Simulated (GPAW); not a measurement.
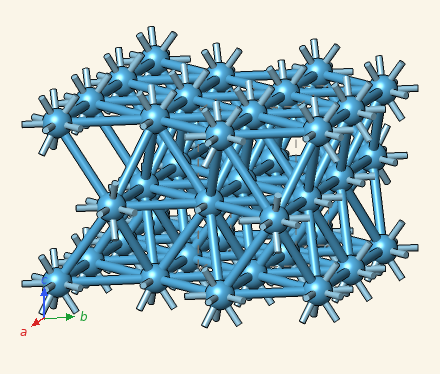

The picture shows a finite piece of the underlying net of a crystal structure, nodes on the atoms' positions. Nodes are coloured by topological kind. Short stubs are edges that leave the cut-out.

Q: Describe the net.

A: A uninodal 12-connected, three-periodic net. It is the hcp net, known from hexagonal close packing.

Q: Give point symbol and coordination sequence.

A: 3^24.4^33.5^9, sequence 12, 44, 96, 170, 264, 380.

The net was derived as follows. BaPr (space group P-6m2, No. 187): a cell listed in the Materials Project, as set up for an electronic-structure calculation. Bonds are taken as Ba–Ba below 4.5 Å, Ba–Pr below 4.5 Å and Pr–Pr below 4.5 Å; no other contact counts. Simplification: prune 0- and 1-connected atoms, fold 2-connected ones into links. Pr and Ba are 12-connected nodes.

Timing: the PBE single point behind this (2 atoms in its input) needed 9.1 min on one thread of Arm Neoverse N1. The host was shared with other jobs, which can slow a run.
